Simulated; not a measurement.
# AlHF (doublet): PBE, BLYP, r2SCAN, PBE0, B3LYP, wB97M-V, B2PLYP, RPA-PBE over vertical spin and charge gaps, 6-31G

Aim: run AlHF (doublet) with these functionals over vertical spin and charge gaps, and hold them against the top wave-function level at the same points.

Program: an electronic-structure code, Gaussian basis. Level of theory: 6-31G, all electrons in the functionals, frozen cores in the correlation of double hybrids and RPA. These are calculated values, not measurements.

To be run: PBE, BLYP, r2SCAN, PBE0, B3LYP, wB97M-V, B2PLYP, RPA-PBE, at charge 0, doublet; charge 0, quartet; charge 1, singlet; charge 1, triplet (not every functional at every point).

12 further runs of the same task are left out: 10 for a known fault of the program, 2 set aside as unsound or not needed.

## 1. The system

The geometry is a PBE0/def2-TZVP stationary point (not a proven minimum).

3 atoms, charge 0, spin multiplicity 2.

Atoms are counted from 1 here; the program's logs count them from 0.

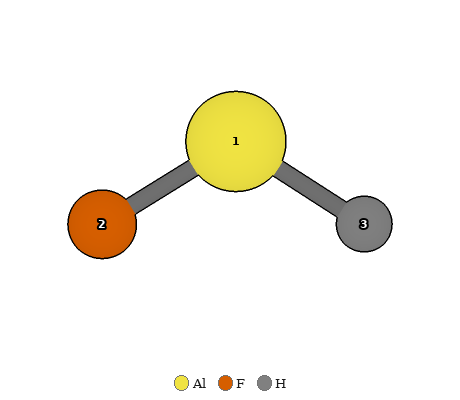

The geometry (aluminium yellow, fluorine orange, hydrogen grey); atoms are numbered from 1 in the order of the file.

No dispersion term is added; wB97M-V holds VV10 nonlocal correlation. B3LYP takes the VWN-RPA correlation.

The geometry shown and the zero of energy belong to the point charge 0, doublet. The yardstick, FCI, and other wave-function levels (R restricted, U unrestricted, valence and pair active spaces) come from earlier runs.

## 2. PBE, charge 0, doublet

Input file in.yaml:

```yaml
crystal:
  periodic: [false, false, false]
  atoms:
    - {symbol: Al, position_ang: [0.000000, -0.115297, 0.645226]}
    - {symbol: F, position_ang: [0.000000, 0.098231, -0.996846]}
    - {symbol: H, position_ang: [0.000000, 1.234843, 1.517246]}
basis:
  gaussian: {orbitals: 6-31G}
magnetization: {spin_polarized: true, initial_magnetization: 1}
hamiltonian: {xc: {name: PBE}}
output: {orbitals: {seedname: orbitals}}
```

On the command line:

```sh
$ dft run in.yaml --threads 1 --pin off --events-out ev --progress --plain --max-ram 4096MiB --backend cpu
```

The program printed (excerpt; [...] marks lines left out):

```text
Functional definition: PBE
  name "PBE"
  cite "Perdew, Burke & Ernzerhof, Phys. Rev. Lett. 77, 3865 (1996) doi:10.1103/PhysRevLett.77.3865"
  parent pbe
[...]
248 factors; integrals over basis functions are off by at most 2.4e-4 eV
[...]
mean field -9322.44896989 eV, -342.5936806607 hartree, gradient 8.3e-5 eV, S^2 0.751930; 0 other end points of the search recorded, 0 dependent functions left out
reference -9322.44900789 eV, -342.5936820571 hartree; 12, 11 occupied and 12, 13 virtual orbitals, 248 factors
Total energy: -9322.44900789 eV, -342.5936820571 hartree
```

Run time: 0.42 s. Hardware: 1 thread of AMD EPYC 7R13, shared host.

From the report: ⟨S²⟩ of the determinant 0.752 (pure doublet: 0.75).

## 3. PBE, charge 0, quartet

in.yaml: that of step 2 with these lines changed.

```diff
@@ -8,3 +8,3 @@
   gaussian: {orbitals: 6-31G}
-magnetization: {spin_polarized: true, initial_magnetization: 1}
+magnetization: {spin_polarized: true, initial_magnetization: 3}
 hamiltonian: {xc: {name: PBE}}
```

Launched as before.

The program printed (excerpt; [...] marks lines left out):

```text
Functional definition: PBE
  name "PBE"
  cite "Perdew, Burke & Ernzerhof, Phys. Rev. Lett. 77, 3865 (1996) doi:10.1103/PhysRevLett.77.3865"
  parent pbe
[...]
248 factors; integrals over basis functions are off by at most 2.4e-4 eV
[...]
mean field -9316.59583626 eV, -342.3785819670 hartree, gradient 1.9e-5 eV, S^2 3.752278; 5 other end points of the search recorded, 0 dependent functions left out
reference -9316.59587774 eV, -342.3785834915 hartree; 13, 10 occupied and 11, 14 virtual orbitals, 248 factors
Total energy: -9316.59587774 eV, -342.3785834915 hartree
```

It took 1.1 s on 1 thread of AMD EPYC 7R13, shared host.

From the report: ⟨S²⟩ of the determinant 3.752 (pure quartet: 3.75).

From charge 0, doublet: +135.0 kcal/mol.

## 4. PBE, charge 1, singlet

in.yaml: that of step 3 with these lines changed.

```diff
@@ -8,3 +8,3 @@
   gaussian: {orbitals: 6-31G}
-magnetization: {spin_polarized: true, initial_magnetization: 3}
+total_charge: 1
 hamiltonian: {xc: {name: PBE}}
```

Launched as before.

The program printed (excerpt; [...] marks lines left out):

```text
Functional definition: PBE
  name "PBE"
  cite "Perdew, Burke & Ernzerhof, Phys. Rev. Lett. 77, 3865 (1996) doi:10.1103/PhysRevLett.77.3865"
  parent pbe
[...]
248 factors; integrals over basis functions are off by at most 2.4e-4 eV
[...]
mean field -9313.96067608 eV, -342.2817416166 hartree, gradient 3.7e-5 eV, S^2 0.000000; 0 other end points of the search recorded, 0 dependent functions left out
reference -9313.96071767 eV, -342.2817431451 hartree; 11, 11 occupied and 13, 13 virtual orbitals, 248 factors
Total energy: -9313.96071767 eV, -342.2817431451 hartree
```

It took 0.3 s on 1 thread of AMD EPYC 7R13, shared host.

From charge 0, doublet: +195.7 kcal/mol.

## 5. PBE, charge 1, triplet

in.yaml: that of step 4 with these lines changed.

```diff
@@ -9,2 +9,3 @@
 total_charge: 1
+magnetization: {spin_polarized: true, initial_magnetization: 2}
 hamiltonian: {xc: {name: PBE}}
```

Same command.

The program printed (excerpt; [...] marks lines left out):

```text
Functional definition: PBE
  name "PBE"
  cite "Perdew, Burke & Ernzerhof, Phys. Rev. Lett. 77, 3865 (1996) doi:10.1103/PhysRevLett.77.3865"
  parent pbe
[...]
248 factors; integrals over basis functions are off by at most 2.4e-4 eV
[...]
mean field -9310.25901657 eV, -342.1457081388 hartree, gradient 7.1e-6 eV, S^2 2.004562; 4 other end points of the search recorded, 0 dependent functions left out
reference -9310.25905840 eV, -342.1457096760 hartree; 12, 10 occupied and 12, 14 virtual orbitals, 248 factors
Total energy: -9310.25905840 eV, -342.1457096760 hartree
```

Run time: 1 s. Hardware: 1 thread of AMD EPYC 7R13, shared host.

From the report: ⟨S²⟩ of the determinant 2.005 (pure triplet: 2.00).

From charge 0, doublet: +281.1 kcal/mol.

## 6. BLYP, charge 0, doublet

in.yaml: that of step 5 with these lines changed.

```diff
@@ -8,5 +8,3 @@
   gaussian: {orbitals: 6-31G}
-total_charge: 1
-magnetization: {spin_polarized: true, initial_magnetization: 2}
-hamiltonian: {xc: {name: PBE}}
-output: {orbitals: {seedname: orbitals}}
+magnetization: {spin_polarized: true, initial_magnetization: 1}
+hamiltonian: {xc: {name: BLYP}}
```

Launched as before.

The program printed (excerpt; [...] marks lines left out):

```text
Functional definition: BLYP
  name "BLYP"
  cite "Becke, Phys. Rev. A 38, 3098 (1988) doi:10.1103/PhysRevA.38.3098"
  cite "Lee, Yang & Parr, Phys. Rev. B 37, 785 (1988) doi:10.1103/PhysRevB.37.785"
[...]
248 factors; integrals over basis functions are off by at most 2.4e-4 eV
[...]
mean field -9328.71922053 eV, -342.8241081215 hartree, gradient 1.3e-5 eV, S^2 0.751945; 0 other end points of the search recorded, 0 dependent functions left out
reference -9328.71948683 eV, -342.8241179077 hartree; 12, 11 occupied and 12, 13 virtual orbitals, 248 factors
Total energy: -9328.71948683 eV, -342.8241179077 hartree
```

Wall time 0.42 s (1 thread of AMD EPYC 7R13, shared host).

From the report: ⟨S²⟩ of the determinant 0.752 (pure doublet: 0.75).

## 7. BLYP, charge 1, triplet

in.yaml: that of step 6 with these lines changed.

```diff
@@ -8,3 +8,4 @@
   gaussian: {orbitals: 6-31G}
-magnetization: {spin_polarized: true, initial_magnetization: 1}
+total_charge: 1
+magnetization: {spin_polarized: true, initial_magnetization: 2}
 hamiltonian: {xc: {name: BLYP}}
```

The command is unchanged.

The program printed (excerpt; [...] marks lines left out):

```text
Functional definition: BLYP
  name "BLYP"
  cite "Becke, Phys. Rev. A 38, 3098 (1988) doi:10.1103/PhysRevA.38.3098"
  cite "Lee, Yang & Parr, Phys. Rev. B 37, 785 (1988) doi:10.1103/PhysRevB.37.785"
[...]
248 factors; integrals over basis functions are off by at most 2.4e-4 eV
[...]
mean field -9316.62541215 eV, -342.3796688611 hartree, gradient 6.3e-5 eV, S^2 2.004619; 6 other end points of the search recorded, 0 dependent functions left out
reference -9316.62567384 eV, -342.3796784780 hartree; 12, 10 occupied and 12, 14 virtual orbitals, 248 factors
Total energy: -9316.62567384 eV, -342.3796784780 hartree
```

Wall time 1.1 s (1 thread of AMD EPYC 7R13, shared host).

From the report: ⟨S²⟩ of the determinant 2.005 (pure triplet: 2.00).

From charge 0, doublet: +278.9 kcal/mol.

## 8. r2SCAN, charge 0, doublet

in.yaml: that of step 7 with these lines changed.

```diff
@@ -8,4 +8,4 @@
   gaussian: {orbitals: 6-31G}
-total_charge: 1
-magnetization: {spin_polarized: true, initial_magnetization: 2}
-hamiltonian: {xc: {name: BLYP}}
+magnetization: {spin_polarized: true, initial_magnetization: 1}
+hamiltonian: {xc: {name: r2SCAN}}
+output: {forces: true}
```

Launched as before.

The program printed:

```text
Functional definition: r2SCAN
  name "r2SCAN"
  cite "Furness, Kaplan, Ning, Perdew & Sun, J. Phys. Chem. Lett. 11, 8208 (2020) doi:10.1021/acs.jpclett.0c02405"
  cite "Furness, Kaplan, Ning, Perdew & Sun, J. Phys. Chem. Lett. 11, 9248 (2020) doi:10.1021/acs.jpclett.0c03077"
  parent r2scan
  parameter k0 = 0.174
  parameter k1 = 0.065
  parameter a1 = 4.9479
  exchange = r2scan_x(k0 = k0, k1 = k1, a1 = a1)
  correlation = r2scan_c
248 factors; integrals over basis functions are off by at most 2.4e-4 eV
mean field evaluation 1: about -9324.5959 eV, gradient 2.6e1 eV
mean field evaluation 2: about -9299.9529 eV, gradient 8.6e1 eV
mean field evaluation 4: about -9326.9677 eV, gradient 1.9e0 eV
mean field evaluation 8: about -9326.9932 eV, gradient 3.9e-2 eV
mean field -9326.99320805 eV, -342.7606783326 hartree, gradient 6.9e-5 eV, S^2 0.753697; 0 other end points of the search recorded, 0 dependent functions left out
the calculation of the forces begins
reference -9326.99322442 eV, -342.7606789343 hartree; 12, 11 occupied and 12, 13 virtual orbitals, 248 factors
Total energy: -9326.99322442 eV, -342.7606789343 hartree
Atom 0 at     0.000000    -0.115297     0.645226 Å, force     0.000000    -0.525660     1.730209 eV/Å
Atom 1 at     0.000000     0.098231    -0.996846 Å, force    -0.000000     0.241680    -1.923970 eV/Å
Atom 2 at     0.000000     1.234843     1.517246 Å, force     0.000000     0.283980     0.193761 eV/Å
Dipole moment:    -0.000000    -0.139497     0.361696 e Å
```

Wall time 1.1 s (1 thread of AMD EPYC 7R13, shared host).

From the report: ⟨S²⟩ of the determinant 0.754 (pure doublet: 0.75).

## 9. r2SCAN, charge 0, quartet

in.yaml: that of step 8 with these lines changed.

```diff
@@ -8,4 +8,3 @@
   gaussian: {orbitals: 6-31G}
-magnetization: {spin_polarized: true, initial_magnetization: 1}
+magnetization: {spin_polarized: true, initial_magnetization: 3}
 hamiltonian: {xc: {name: r2SCAN}}
-output: {forces: true}
```

The command is unchanged.

The program printed (excerpt; [...] marks lines left out):

```text
Functional definition: r2SCAN
  name "r2SCAN"
  cite "Furness, Kaplan, Ning, Perdew & Sun, J. Phys. Chem. Lett. 11, 8208 (2020) doi:10.1021/acs.jpclett.0c02405"
  cite "Furness, Kaplan, Ning, Perdew & Sun, J. Phys. Chem. Lett. 11, 9248 (2020) doi:10.1021/acs.jpclett.0c03077"
  parent r2scan
[...]
248 factors; integrals over basis functions are off by at most 2.4e-4 eV
[...]
mean field -9321.16593912 eV, -342.5465301493 hartree, gradient 1.9e-5 eV, S^2 3.754745; 5 other end points of the search recorded, 0 dependent functions left out
reference -9321.16595642 eV, -342.5465307850 hartree; 13, 10 occupied and 11, 14 virtual orbitals, 248 factors
Total energy: -9321.16595642 eV, -342.5465307850 hartree
```

Wall time 2.3 s (1 thread of AMD EPYC 7R13, shared host).

From the report: ⟨S²⟩ of the determinant 3.755 (pure quartet: 3.75).

From charge 0, doublet: +134.4 kcal/mol.

## 10. r2SCAN, charge 1, singlet

in.yaml: that of step 9 with these lines changed.

```diff
@@ -8,3 +8,4 @@
   gaussian: {orbitals: 6-31G}
-magnetization: {spin_polarized: true, initial_magnetization: 3}
+total_charge: 1
 hamiltonian: {xc: {name: r2SCAN}}
+output: {forces: true}
```

Same command.

The program printed (excerpt; [...] marks lines left out):

```text
Functional definition: r2SCAN
  name "r2SCAN"
  cite "Furness, Kaplan, Ning, Perdew & Sun, J. Phys. Chem. Lett. 11, 8208 (2020) doi:10.1021/acs.jpclett.0c02405"
  cite "Furness, Kaplan, Ning, Perdew & Sun, J. Phys. Chem. Lett. 11, 9248 (2020) doi:10.1021/acs.jpclett.0c03077"
  parent r2scan
[...]
248 factors; integrals over basis functions are off by at most 2.4e-4 eV
[...]
reference -9318.32132258 eV, -342.4419924197 hartree; 11, 11 occupied and 13, 13 virtual orbitals, 248 factors
Total energy: -9318.32132258 eV, -342.4419924197 hartree
Atom 0 at     0.000000    -0.115297     0.645226 Å, force     0.000000     1.440323     0.242708 eV/Å
Atom 1 at     0.000000     0.098231    -0.996846 Å, force    -0.000000    -0.748442    -0.838761 eV/Å
Atom 2 at     0.000000     1.234843     1.517246 Å, force     0.000000    -0.691881     0.596053 eV/Å
Dipole moment:    -0.000000    -0.450717     1.124981 e Å
```

It took 0.66 s on 1 thread of AMD EPYC 7R13, shared host.

From charge 0, doublet: +200.0 kcal/mol.

## 11. r2SCAN, charge 1, triplet

in.yaml: that of step 10 with these lines changed.

```diff
@@ -9,3 +9,3 @@
 total_charge: 1
+magnetization: {spin_polarized: true, initial_magnetization: 2}
 hamiltonian: {xc: {name: r2SCAN}}
-output: {forces: true}
```

Same command.

The program printed (excerpt; [...] marks lines left out):

```text
Functional definition: r2SCAN
  name "r2SCAN"
  cite "Furness, Kaplan, Ning, Perdew & Sun, J. Phys. Chem. Lett. 11, 8208 (2020) doi:10.1021/acs.jpclett.0c02405"
  cite "Furness, Kaplan, Ning, Perdew & Sun, J. Phys. Chem. Lett. 11, 9248 (2020) doi:10.1021/acs.jpclett.0c03077"
  parent r2scan
[...]
248 factors; integrals over basis functions are off by at most 2.4e-4 eV
[...]
mean field -9314.73354019 eV, -342.3101438488 hartree, gradient 2.2e-5 eV, S^2 2.008934; 6 other end points of the search recorded, 0 dependent functions left out
reference -9314.73355875 eV, -342.3101445309 hartree; 12, 10 occupied and 12, 14 virtual orbitals, 248 factors
Total energy: -9314.73355875 eV, -342.3101445309 hartree
```

Wall time 2.4 s (1 thread of AMD EPYC 7R13, shared host).

From the report: ⟨S²⟩ of the determinant 2.009 (pure triplet: 2.00).

From charge 0, doublet: +282.7 kcal/mol.

## 12. PBE0, charge 0, doublet

in.yaml: that of step 11 with these lines changed.

```diff
@@ -8,4 +8,4 @@
   gaussian: {orbitals: 6-31G}
-total_charge: 1
-magnetization: {spin_polarized: true, initial_magnetization: 2}
-hamiltonian: {xc: {name: r2SCAN}}
+magnetization: {spin_polarized: true, initial_magnetization: 1}
+hamiltonian: {xc: {name: PBE0}}
+output: {forces: true, orbitals: {seedname: orbitals}}
```

The command is unchanged.

The program printed:

```text
Functional definition: PBE0
  name "PBE0"
  cite "Adamo & Barone, J. Chem. Phys. 110, 6158 (1999) doi:10.1063/1.478522"
  cite "Perdew, Burke & Ernzerhof, Phys. Rev. Lett. 77, 3865 (1996) doi:10.1103/PhysRevLett.77.3865"
  parent pbe
  parameter a = 0.25
  parameter kappa = 0.804
  parameter beta = 0.06672455060314922
  exchange = (1 - a)*pbe_x(kappa = kappa, mu = beta*pi^2/3) + a*exact_x
  correlation = pbe_c(beta = beta)
248 factors; integrals over basis functions are off by at most 2.4e-4 eV
mean field evaluation 1: about -9320.8188 eV, gradient 2.5e1 eV
mean field evaluation 2: about -9312.4744 eV, gradient 5.6e1 eV
mean field evaluation 4: about -9323.0520 eV, gradient 6.1e-1 eV
mean field evaluation 8: about -9323.0821 eV, gradient 3.5e-2 eV
mean field evaluation 16: about -9323.0821 eV, gradient 3.8e-5 eV
mean field -9323.08211905 eV, -342.6169484629 hartree, gradient 3.8e-5 eV, S^2 0.752849; 0 other end points of the search recorded, 0 dependent functions left out
the calculation of the forces begins
reference -9323.08214760 eV, -342.6169495124 hartree; 12, 11 occupied and 12, 13 virtual orbitals, 248 factors
Total energy: -9323.08214760 eV, -342.6169495124 hartree
Atom 0 at     0.000000    -0.115297     0.645226 Å, force     0.000000    -0.524163     1.688630 eV/Å
Atom 1 at     0.000000     0.098231    -0.996846 Å, force    -0.000000     0.233027    -1.892571 eV/Å
Atom 2 at     0.000000     1.234843     1.517246 Å, force     0.000000     0.291135     0.203940 eV/Å
Dipole moment:    -0.000000    -0.132849     0.393775 e Å
```

It took 0.63 s on 1 thread of AMD EPYC 7R13, shared host.

From the report: ⟨S²⟩ of the determinant 0.753 (pure doublet: 0.75).

(Part 1 of 3 ends here.)
